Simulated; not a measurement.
## Te_C (+2) in a 108-atom cell of SiC (P6_3mc)

How does the lattice of SiC (P6_3mc) respond to Te_C at charge +2, and which states lie at the filling edge? The model is a cell of 108 host atoms with 1 C taken out and 1 Te put in.

Method: plane-wave PAW DFT, r2SCAN; relaxation and single points of a defect supercell at fixed charge in a uniform background.

## (1) Starting point

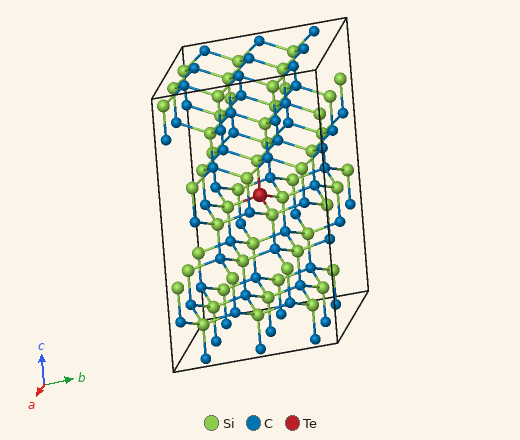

The starting structure, seen slightly off an axis (silicon green, carbon blue, tellurium red). Some periodic images of atoms are drawn too.

The cell holds 108 atoms: 54 Si, 53 C and 1 Te. Cell: a = 9.236 Å, b = 9.236 Å, c = 15.108 Å, α = 90.0°, β = 90.0°, γ = 120.0°. It derives from SiC (space group P6_3mc). Nearest the centre at fractional (0.667, 0.667, 0.374): Te104 at 0.00 Å, Si62 at 1.88 Å, Si98 at 1.88 Å, Si50 at 1.88 Å, Si101 at 1.89 Å, C70 at 3.08 Å, C106 at 3.08 Å, C58 at 3.08 Å. The cell carries charge +2.

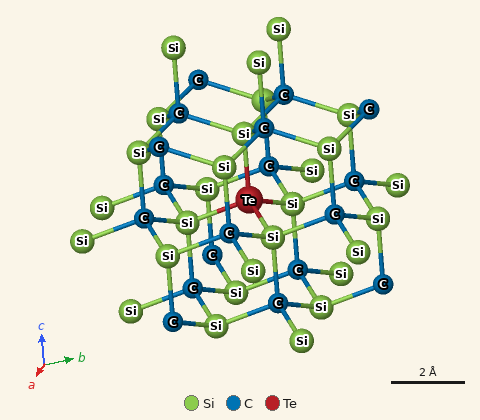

The atoms within 5 Å of the centre.

Known beforehand: the electronic dielectric constant, (7.09, 7.09, 7.35), and the static one, (10.43, 10.43, 10.95), computed on the host (DFPT, PBEsol, on the r2SCAN cell), and a cell off the functional's own equilibrium shifts the ionic part.

The cell's shortest repeat is 9.2 Å.

## (2) Relaxing the atoms, r2SCAN

Each atom starts 0.05 Å or so off its site in a random direction: a symmetric start keeps its symmetry, and would miss off-centre moves and Jahn–Teller distortions. Forces are taken at one point at (¼, ¼, ¼). The cell holds 2 electrons fewer than the neutral one, with a uniform background that keeps it neutral on the whole.

qp2.relax/input.yaml reads:

```yaml
crystal:
  lattice:
    - [9.23599493, 0.0, 0.0]
    - [-4.61799746, 7.99860624, 0.0]
    - [0.0, 0.0, 15.1078644]
  atoms:
    - { symbol: Si, position: [0.11111111, 0.22222222, 0.8329854] }
    - { symbol: Si, position: [0.22222222, 0.11111111, 0.3329854] }
[... 2 atom lines left out ...]
    - { symbol: Si, position: [0.0, 0.0, 0.49972248] }
[... 2 atom lines left out ...]
    - { symbol: C, position: [0.0, 0.0, 0.37436694] }
[... 5 atom lines left out ...]
    - { symbol: Si, position: [0.22222222, 0.44444444, 0.3329854] }
[... 7 atom lines left out ...]
    - { symbol: C, position: [0.22222222, 0.44444444, 0.20799668] }
    - { symbol: C, position: [0.22222222, 0.44444444, 0.54152848] }
[... 2 atom lines left out ...]
    - { symbol: Si, position: [0.22222222, 0.77777778, 0.3329854] }
[... 1 atom line left out ...]
    - { symbol: Si, position: [0.11111111, 0.88888889, 0.16650102] }
    - { symbol: Si, position: [0.0, 0.66666667, 0.49972248] }
[... 2 atom lines left out ...]
    - { symbol: C, position: [0.0, 0.66666667, 0.37436694] }
[... 1 atom line left out ...]
    - { symbol: C, position: [0.22222222, 0.77777778, 0.20799668] }
[... 3 atom lines left out ...]
    - { symbol: Si, position: [0.55555556, 0.11111111, 0.3329854] }
[... 1 atom line left out ...]
    - { symbol: Si, position: [0.44444444, 0.22222222, 0.16650102] }
[... 9 atom lines left out ...]
    - { symbol: Si, position: [0.55555556, 0.44444444, 0.3329854] }
    - { symbol: Si, position: [0.55555556, 0.44444444, 0.66650102] }
    - { symbol: Si, position: [0.44444444, 0.55555556, 0.16650102] }
    - { symbol: Si, position: [0.33333333, 0.33333333, 0.49972248] }
[... 2 atom lines left out ...]
    - { symbol: C, position: [0.33333333, 0.33333333, 0.37436694] }
[... 1 atom line left out ...]
    - { symbol: C, position: [0.55555556, 0.44444444, 0.20799668] }
    - { symbol: C, position: [0.55555556, 0.44444444, 0.54152848] }
[... 2 atom lines left out ...]
    - { symbol: Si, position: [0.55555556, 0.77777778, 0.3329854] }
    - { symbol: Si, position: [0.55555556, 0.77777778, 0.66650102] }
    - { symbol: Si, position: [0.44444444, 0.88888889, 0.16650102] }
    - { symbol: Si, position: [0.33333333, 0.66666667, 0.49972248] }
[... 2 atom lines left out ...]
    - { symbol: C, position: [0.33333333, 0.66666667, 0.37436694] }
[... 1 atom line left out ...]
    - { symbol: C, position: [0.55555556, 0.77777778, 0.20799668] }
    - { symbol: C, position: [0.55555556, 0.77777778, 0.54152848] }
[... 2 atom lines left out ...]
    - { symbol: Si, position: [0.88888889, 0.11111111, 0.3329854] }
[... 2 atom lines left out ...]
    - { symbol: Si, position: [0.66666667, 0.0, 0.49972248] }
[... 2 atom lines left out ...]
    - { symbol: C, position: [0.66666667, 0.0, 0.37436694] }
[... 1 atom line left out ...]
    - { symbol: C, position: [0.88888889, 0.11111111, 0.20799668] }
    - { symbol: C, position: [0.88888889, 0.11111111, 0.54152848] }
[... 2 atom lines left out ...]
    - { symbol: Si, position: [0.88888889, 0.44444444, 0.3329854] }
[... 1 atom line left out ...]
    - { symbol: Si, position: [0.77777778, 0.55555556, 0.16650102] }
    - { symbol: Si, position: [0.66666667, 0.33333333, 0.49972248] }
[... 2 atom lines left out ...]
    - { symbol: C, position: [0.66666667, 0.33333333, 0.37436694] }
[... 1 atom line left out ...]
    - { symbol: C, position: [0.88888889, 0.44444444, 0.20799668] }
    - { symbol: C, position: [0.88888889, 0.44444444, 0.54152848] }
[... 2 atom lines left out ...]
    - { symbol: Si, position: [0.88888889, 0.77777778, 0.3329854] }
    - { symbol: Si, position: [0.88888889, 0.77777778, 0.66650102] }
    - { symbol: Si, position: [0.77777778, 0.88888889, 0.16650102] }
    - { symbol: Si, position: [0.66666667, 0.66666667, 0.49972248] }
[... 2 atom lines left out ...]
    - { symbol: Te, position: [0.66666667, 0.66666667, 0.37436694] }
[... 1 atom line left out ...]
    - { symbol: C, position: [0.88888889, 0.77777778, 0.20799668] }
    - { symbol: C, position: [0.88888889, 0.77777778, 0.54152848] }
    - { symbol: C, position: [0.77777778, 0.88888889, 0.04152848] }
  host:
    repeats: [3, 3, 1]
    atoms:
      - { symbol: Si, position: [0.33333333, 0.66666667, 0.8329854] }
      - { symbol: Si, position: [0.66666667, 0.33333333, 0.3329854] }
      # ... 10 more atoms of the perfect host
total_charge: 2
basis:
  ecutwfc: 500
  xc_grid: 2
hamiltonian:
  xc: r2scan
  pseudopotentials: { kind: paw, paw: { folder: soft_1 } }
kpoints:
  mp_grid: { grid: [1, 1, 1], shift: [0.25, 0.25, 0.25] }
scf:
  occupations: { method: fixed }
  max_iter: 80
output:
  forces: true
  charged_corrections:
    epsilon: [7.09, 7.09, 7.35]
    static_epsilon: [10.43, 10.43, 10.95]
    defect_position: [0.666667, 0.666667, 0.374367]
relax:
  f_tol: 0.02
  max_steps: 80
  random_displacement: { amplitude: 0.05, seed: 3871 }
checkpoint:
  write: "../qp2.relax.run"
  compress: false
  write_wavefunctions: true
  write_every: 100000
```

The run is started by

```bash
dft run input.yaml --threads 4 --pin off --max-ram 15073MiB --backend cpu --events-out ev --progress --plain --runs-dir out
```

Numbers of over 12 decimals in the logs are rounded to 6 here.

What it wrote:

```text
[... repeated set-up lines and file paths are left out, and long positions are rounded to six places ...]
Engine: dft, aarch64-unknown-linux-gnu
Pseudopotentials: kind: paw
Pseudopotential: Si, paw, valence charge 4, recommended cutoff 500 eV (meta_gga), soft_1/Si.paw
Pseudopotential: C, paw, valence charge 4, recommended cutoff 500 eV (meta_gga), soft_1/C.paw
Pseudopotential: Te, paw, valence charge 16, recommended cutoff 500 eV (meta_gga), soft_1/Te.paw
Functional definition: r2SCAN
  parameter k0 = 0.174
  parameter k1 = 0.065
  parameter a1 = 4.9479
  exchange = r2scan_x(k0 = k0, k1 = k1, a1 = a1)
  correlation = r2scan_c
Crystal: 108 atoms, lattice volume = 1116.095 Å³
Basis set: ecut = 500 eV, 28399 PW (Γ), exchange–correlation on 144×144×240 points (8 copies of the dense FFT grid, shifted against one another)
Bands: 329, of which v1, the nominal top of the filled ones, is band 221 counted from 1 (220 counted from 0)
Symmetry: 1 space group operations
k-points: 1
Non-local potential: Si, projectors of the file, l = 0: 2, l = 1: 2, l = 2: 1
Non-local potential: C, projectors of the file, l = 0: 2, l = 1: 2, l = 2: 1
Non-local potential: Te, projectors of the file, l = 0: 2, l = 1: 2, l = 2: 2, l = 3: 1
PAW form: soft (Blöchl's): semilocal exchange-correlation on the pseudo side does not see the compensation charge
PAW frozen core: Si, regenerated for the run's functional (the file was generated under x = pbe(κ = 0.804, μ = 0.219515), c = pbe(β = 0.066725))
PAW frozen core: C, regenerated for the run's functional (the file was generated under x = pbe(κ = 0.804, μ = 0.219515), c = pbe(β = 0.066725))
PAW frozen core: Te, regenerated for the run's functional (the file was generated under x = pbe(κ = 0.804, μ = 0.219515), c = pbe(β = 0.066725))
PAW one-centre angular grid: Si, 302 points (default); XC on 160 Gauss nodes
PAW one-centre angular grid: C, 302 points (default); XC on 219 of its mesh's 2255 points in the sphere
PAW one-centre angular grid: Te, 590 points (default); XC on 160 Gauss nodes
Initial density: superposition of atomic densities (chi_scale 0.1, normalization cell, long waves kept (reshape's long-wave potential 0.25 eV rms))
Initial wavefunctions: pseudopotential atomic-orbital guess
Functional: x = r2scan, c = r2scan; τ floored in thin density (d = 2e-4 eV/Å³)
SCF iter   1: F=—  HF=-54930.828580 eV  |F-HF|=—  |Δ(HF+E_count)|=         —  Δρ=1.33e-1  dr2=2.46e2  dr2_τ=2.72e1  ethr=3.10e-3  ⟨swp⟩=6.0  Hψ=1118  notcnv=0  defer=106
preconditioner: auto → Resta (q_TF=auto, 2.338 Å⁻¹)  ε∞=3.9  [insulator: Δε(μ)=3.643 eV  Ē_g=13.665 eV  n_scr=244 (ndim 8)  ℏωp=23.1 eV  f_vac=0.000  ε∞_Penn≈3.9]
SCF iter   2: F=—  HF=-54869.497972 eV  |F-HF|=—  |Δ(HF+E_count)|=    6.13e1  Δρ=4.94e-2  dr2=2.54e1  dr2_τ=2.87e0  ethr=3.10e-3  ⟨swp⟩=4.0  Hψ=682  notcnv=0  defer=105
SCF iter   3: F=—  HF=-54871.174830 eV  |F-HF|=—  |Δ(HF+E_count)|=    1.68e0  Δρ=1.87e-2  dr2=2.63e0  dr2_τ=8.86e-2  ethr=3.10e-3  ⟨swp⟩=2.0  Hψ=509  notcnv=0  defer=104
SCF iter   4: F=—  HF=-54871.697539 eV  |F-HF|=—  |Δ(HF+E_count)|=   5.23e-1  Δρ=1.88e-3  dr2=3.62e-2  dr2_τ=3.56e-3  ethr=5.94e-4  ⟨swp⟩=4.0  Hψ=445  notcnv=0  defer=106
SCF iter   5: F=—  HF=-54871.701951 eV  |F-HF|=—  |Δ(HF+E_count)|=   4.41e-3  Δρ=5.39e-4  dr2=3.18e-3  dr2_τ=2.91e-4  ethr=8.20e-6  ⟨swp⟩=4.0  Hψ=453  notcnv=0  defer=106
SCF iter   6: F=—  HF=-54871.702113 eV  |F-HF|=—  |Δ(HF+E_count)|=   1.61e-4  Δρ=1.33e-4  dr2=2.21e-4  dr2_τ=2.23e-5  ethr=7.20e-7  ⟨swp⟩=2.0  Hψ=552  notcnv=0  defer=106
SCF iter   7: F=—  HF=-54871.702125 eV  |F-HF|=—  |Δ(HF+E_count)|=   1.25e-5  Δρ=3.13e-5  dr2=1.07e-5  dr2_τ=6.97e-7  ethr=5.00e-8  ⟨swp⟩=2.0  Hψ=420  notcnv=0  defer=106
SCF iter   8: F=-54871.702127 eV  HF=-54871.702128 eV  |F-HF|=6.71e-7  |Δ(HF+E_count)|=   2.84e-6  Δρ=7.98e-6  dr2=1.09e-6  dr2_τ=9.31e-8  ethr=2.26e-9  ⟨swp⟩=4.0  Hψ=991  notcnv=0
SCF 1 converged in 8 iterations: F = -54871.702127 eV  dr2 = 1.09e-6
  greatest PAW one-centre occupation: 1.000 electrons in one spin orbital (limit 2), on the Te atom at site 103 (counted from 0), in its partial waves of l = 2
relax step   1: F+E_penalty+E_count = -54871.70212744 eV  Δ(F+E_penalty+E_count) = +0.000e0 eV  max|allowed force component| = 3.063e1 eV/Å  Δτ_max = 0.0000 Å  (8 SCF iters, dr2 threshold 1.00e-5 eV, accepted)
[... the SCF cycles and remarks between the steps are left out from here to the last step ...]
relax step   2: F+E_penalty+E_count = -54886.35614275 eV  Δ(F+E_penalty+E_count) = -1.465e1 eV  max|allowed force component| = 1.224e1 eV/Å  Δτ_max = 0.1949 Å  (5 SCF iters, dr2 threshold 1.00e-4 eV, accepted)
relax step   3: F+E_penalty+E_count = -54893.59907604 eV  Δ(F+E_penalty+E_count) = -7.243e0 eV  max|allowed force component| = 3.596e0 eV/Å  Δτ_max = 0.1948 Å  (6 SCF iters, dr2 threshold 1.00e-4 eV, accepted)
relax step   4: F+E_penalty+E_count = -54894.62241076 eV  Δ(F+E_penalty+E_count) = -1.023e0 eV  max|allowed force component| = 2.092e-1 eV/Å  Δτ_max = 0.1532 Å  (6 SCF iters, dr2 threshold 1.00e-4 eV, accepted)
relax step   5: F+E_penalty+E_count = -54894.60886989 eV  Δ(F+E_penalty+E_count) = +1.354e-2 eV  max|allowed force component| = 3.060e-1 eV/Å  Δτ_max = 0.0285 Å  (5 SCF iters, dr2 threshold 2.74e-6 eV, rejected (line search))
relax step   6: F+E_penalty+E_count = -54894.64012503 eV  Δ(F+E_penalty+E_count) = -1.771e-2 eV  max|allowed force component| = 4.460e-2 eV/Å  Δτ_max = 0.0140 Å  (6 SCF iters, accepted)
SCF iter   1: F=—  HF=-54894.641956 eV  |F-HF|=—  |Δ(HF+E_count)|=         —  Δρ=4.31e-4  dr2=2.15e-3  dr2_τ=2.11e-3  ethr=4.62e-6  ⟨swp⟩=5.0  Hψ=624  notcnv=0  defer=106
SCF iter   2: F=—  HF=-54894.641972 eV  |F-HF|=—  |Δ(HF+E_count)|=   1.59e-5  Δρ=2.33e-4  dr2=5.22e-4  dr2_τ=4.28e-6  ethr=4.87e-7  ⟨swp⟩=2.0  Hψ=499  notcnv=0  defer=106
SCF iter   3: F=—  HF=-54894.641906 eV  |F-HF|=—  |Δ(HF+E_count)|=   6.66e-5  Δρ=4.53e-5  dr2=1.57e-5  dr2_τ=6.70e-7  ethr=1.18e-7  ⟨swp⟩=2.0  Hψ=406  notcnv=0  defer=106
SCF iter   4: F=—  HF=-54894.641441 eV  |F-HF|=—  |Δ(HF+E_count)|=   4.65e-4  Δρ=9.71e-6  dr2=7.99e-7  dr2_τ=2.82e-8  ethr=3.55e-9  ⟨swp⟩=2.0  Hψ=435  notcnv=0  defer=106
SCF iter   5: F=-54894.641441 eV  HF=-54894.641441 eV  |F-HF|=4.87e-8  |Δ(HF+E_count)|=   4.11e-7  Δρ=2.49e-6  dr2=9.51e-8  dr2_τ=9.71e-9  ethr=2.26e-11  ⟨swp⟩=5.0  Hψ=1114  notcnv=0
SCF 7 converged in 5 iterations: F = -54894.641441 eV  dr2 = 9.51e-8
relax step   7: F+E_penalty+E_count = -54894.64144140 eV  Δ(F+E_penalty+E_count) = -1.316e-3 eV  max|allowed force component| = 1.037e-2 eV/Å  Δτ_max = 0.0042 Å  (5 SCF iters, accepted)
NSCF: frozen V_eff on 1 k-points
the band table was solved once a step of the walk had ended and its energy, with any forces and stress, was formed, with the checks that follow a solve (1751 applications of the Hamiltonian). They found nothing against the state; [...]
iter 1 solved again at ethr=2.15e-11 eV; its pass at ethr=3.10e-3 eV (dr2=9.49e-8 eV) is discarded
SCF iter   1: F=—  HF=-54894.641441 eV  |F-HF|=—  |Δ(HF+E_count)|=         —  Δρ=2.49e-6  dr2=9.52e-8  dr2_τ=9.70e-9  ethr=2.15e-11  ⟨swp⟩=1.0  Hψ=915  notcnv=0
SCF iter   2: F=-54894.641441 eV  HF=-54894.641441 eV  |F-HF|=4.23e-9  |Δ(HF+E_count)|=   6.47e-9  Δρ=1.03e-6  dr2=9.91e-9  dr2_τ=8.51e-10  ethr=2.15e-11  ⟨swp⟩=4.0  Hψ=811  notcnv=0
SCF 8 converged in 2 iterations: F = -54894.641441 eV  dr2 = 9.91e-9
NSCF: frozen V_eff on 1 k-points
the band table was solved once a step of the walk had ended and its energy, with any forces and stress, was formed, with the checks that follow a solve (1066 applications of the Hamiltonian). They found nothing against the state; [...]
SCF converged after 2 iterations
Free energy (F): -54894.641441 eV
Harris-Foulkes:  -54894.641441 eV  (|F-HF|=4.23e-9)
Internal energy: -54894.641441 eV  (E = F + TS)
E sigma→0 (E₀):  -54894.641441 eV
Fermi energy:    9.463584 eV
--- Per-component energies (eV) ---
  E_band       = 1191.919698
  E_kinetic    = 7298.463068
  E_local      = -6894.270908  (includes V_loc(G=0)·N_el)
  E_nonlocal   = 2427.695356
  E_hartree    = 2685.682851
  E_xc         = -5536.492724
  E_vxc        = -6395.096825  (∫ρ·V_xc dr)
  E_paw        = -38073.808550  (= ΣΔE_a)
  E_vpaw       = -914.431599  (= ΣTr[D̂ρ^β])
  E_aug_tail   = 0.000808  (compensation charges beyond the density's cutoff)
  E_vtau       = 298.194129  (kinetic-family band-sum trace: ∫τ·v_τ [+ j·A + Jᵃ·Aᵃ] dr)
  E_ewald      = -16796.755813
  E_core_change = -5.155530  (= ΣΔE_core)
  E_smearing   = -0.000000  (= −TS)
  E_closure    = -0.000000  (closes the sum)
  E_deformation_potential = 36.762522  (in the stress; not in F)
  Σ components = -54894.641441   (vs F -54894.641441, Δ=0.00e0)
--- Forces (eV/Å), atoms counted from 1 ---
  atom   1  Si     0.00094751    -0.00081255     0.00434081
  atom   2  Si    -0.00147720     0.00015995     0.00078477
  [... 47 atoms left out ...]
  atom  50  Si    -0.00617669     0.00381611     0.00249576
  [... 7 atoms left out ...]
  atom  58  C      0.00009822     0.00041001     0.00082005
  [... 3 atoms left out ...]
  atom  62  Si     0.00846016    -0.00334686     0.01012488
  [... 5 atoms left out ...]
  atom  68  C      0.00510142     0.00321747     0.00022033
  [... 1 atom left out ...]
  atom  70  C     -0.00267836     0.00210958     0.00087198
  [... 9 atoms left out ...]
  atom  80  C      0.00182948    -0.00484320     0.00084894
  [... 17 atoms left out ...]
  atom  98  Si    -0.00853304     0.00201494     0.00760221
  [... 2 atoms left out ...]
  atom 101  Si    -0.00154919     0.00539805    -0.00421995
  [... 2 atoms left out ...]
  atom 104  Te    -0.00090333     0.00381109    -0.00023225
  [... 1 atom left out ...]
  atom 106  C      0.00111214     0.00197629    -0.00183134
  [... 2 atoms left out ...]
  max |Σ_I F_I| component: 2.44e-2 eV/Å
--- Charged-cell corrections in eV (Makov–Payne, q = +2.000 e, ε = [10.430, 10.430, 10.950]) ---
  F (periodic)     = -54894.641441  (uncorrected; the corrections below are reported, never added to it)
  E_corr1          = +0.666091  (monopole, q²α_M/2ε̄L, of the cell on which ε is isotropic)
  F Makov-Payne    = -54893.975351  (F + E_corr1; no measured alignment; for a localised charge, not one spread in a band: unchecked)
  no potential alignment in this run, which stands beside a crystal: run the host's input off dft write-host-input, and read the two finished runs by dft place-levels (neither reads a slab, a wire or a sheet, whose cell leaves a vacuum)
--- Band table (eV) ---
  k-point 0: bands = ["-28.0394", "-28.0386", "-28.0316", "-27.9920", [... 321 left out ...] "18.3654", "18.3808", "18.4338", "18.4647"]
--- Relaxed structure (7 steps of the walk, 6 accepted, 0 SCFs on fresh bases) ---
  F+E_penalty+E_count = -54894.64144140 eV   max|allowed force component| = 1.037e-2 eV/Å
  atoms:
    - { symbol: Si, position: [0.111054, 0.222047, 0.832879] }
    - { symbol: Si, position: [0.221617, 0.111458, 0.332011] }
    [... 47 atoms left out ...]
    - { symbol: Si, position: [0.529128, 0.395138, 0.321622] }
    [... 7 atoms left out ...]
    - { symbol: C, position: [0.552018, 0.439551, 0.202538] }
    [... 3 atoms left out ...]
    - { symbol: Si, position: [0.530578, 0.802516, 0.321620] }
    [... 5 atoms left out ...]
    - { symbol: C, position: [0.327240, 0.667058, 0.374669] }
    [... 1 atom left out ...]
    - { symbol: C, position: [0.552579, 0.780423, 0.202514] }
    [... 9 atoms left out ...]
    - { symbol: C, position: [0.666052, 0.005882, 0.374681] }
    [... 17 atoms left out ...]
    - { symbol: Si, position: [0.937881, 0.803944, 0.321654] }
    [... 2 atoms left out ...]
    - { symbol: Si, position: [0.666144, 0.667176, 0.531599] }
    [... 2 atoms left out ...]
    - { symbol: Te, position: [0.666236, 0.666727, 0.376161] }
    [... 1 atom left out ...]
    - { symbol: C, position: [0.893502, 0.781003, 0.202555] }
    [... 2 atoms left out ...]
```

Wall time 3.7 min (4 threads of Arm Neoverse V1, shared host); peak memory 3.1 GiB; 14 min of CPU time.

Relaxation path:

```csv
step,energy less that of the first step (eV),largest force component (eV/Å)
1,0.0000,30.6264
2,-14.6540,12.2408
3,-21.8969,3.5959
4,-22.9203,0.2092
5,-22.9067,0.3060
6,-22.9380,0.0446
7,-22.9393,0.0104
```

Relaxation step 5 was tried and not accepted.

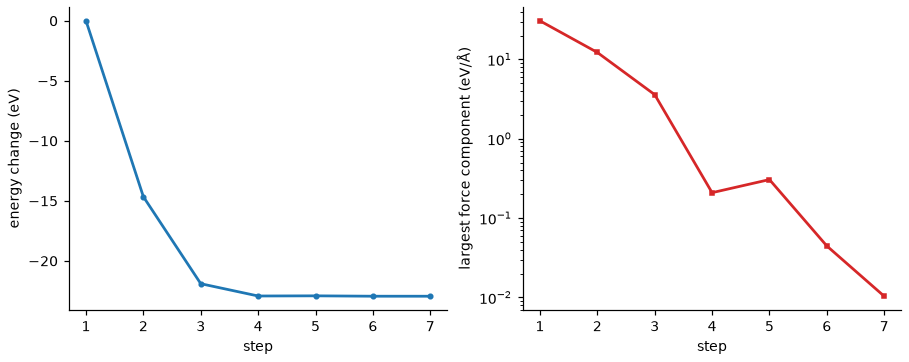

Energy and largest force along the relaxation.

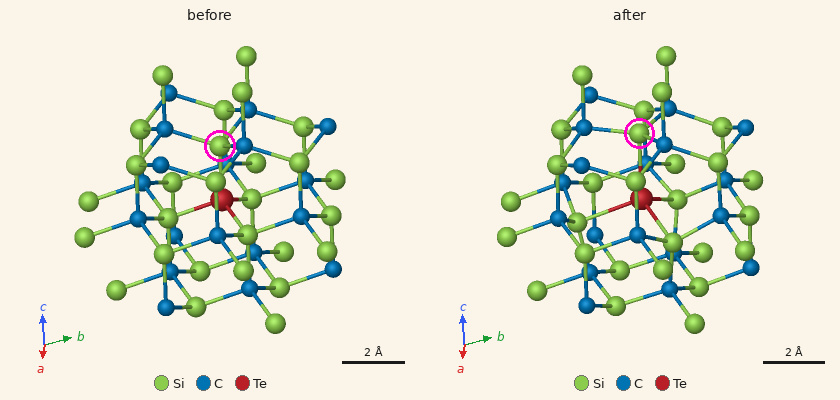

Before and after: the atoms that start within 5 Å of the centre. Si101, which moves most, is ringed if it is among them.

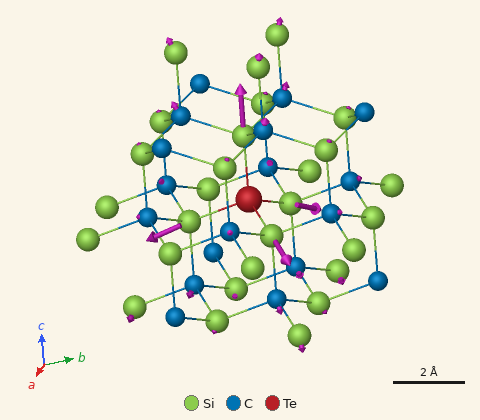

Displacements in the relaxation from the typed sites near the centre, exaggerated, the mean shift taken out; the longest in the cell stands for 0.48 Å.

The atoms that moved most (Å, from the sites as typed, ahead of the random displacement, the mean shift of all atoms taken out):

```csv
atom,dx,dy,dz,length
Si101,-0.003,0.003,0.483,0.483
Si50,-0.013,-0.396,-0.170,0.431
Si98,0.336,0.208,-0.170,0.430
Si62,-0.341,0.197,-0.170,0.429
C107,0.039,0.029,0.087,0.100
C59,-0.005,-0.047,0.087,0.099
C71,-0.042,0.025,0.085,0.098
Si99,0.033,0.019,0.084,0.092
```

The largest force component ends at 0.0104 eV/Å, within the tolerance of 0.02 eV/Å. The energy fell by 22.94 eV, counted from the randomly displaced start.

Neighbours of Te104 at the end:

```csv
atom,distance (Å)
Si62,2.322
Si50,2.323
Si98,2.324
Si101,2.348
C92,3.116
C32,3.116
C56,3.125
C8,3.127
C68,3.133
C80,3.133
C59,3.163
C71,3.163
C107,3.164
```

(Continued in part 2 of 2.)

[Logs are printed without paths, hosts, clocks, repeated set-up lines and the standing remarks that a program may print on its own settings, such as how far it seeks lower states.]

[Hosts, paths, dates, database ids (printed as entryN), source tags and the programs' standing remarks are cut or masked in the printed files.]

[A defect's name tells the site on which it was built; relaxed atoms can leave that site.]

[For some hosts the program warned that the k-mesh of the response run may be too coarse for force constants and the static dielectric constant; such warnings are not shown here.]
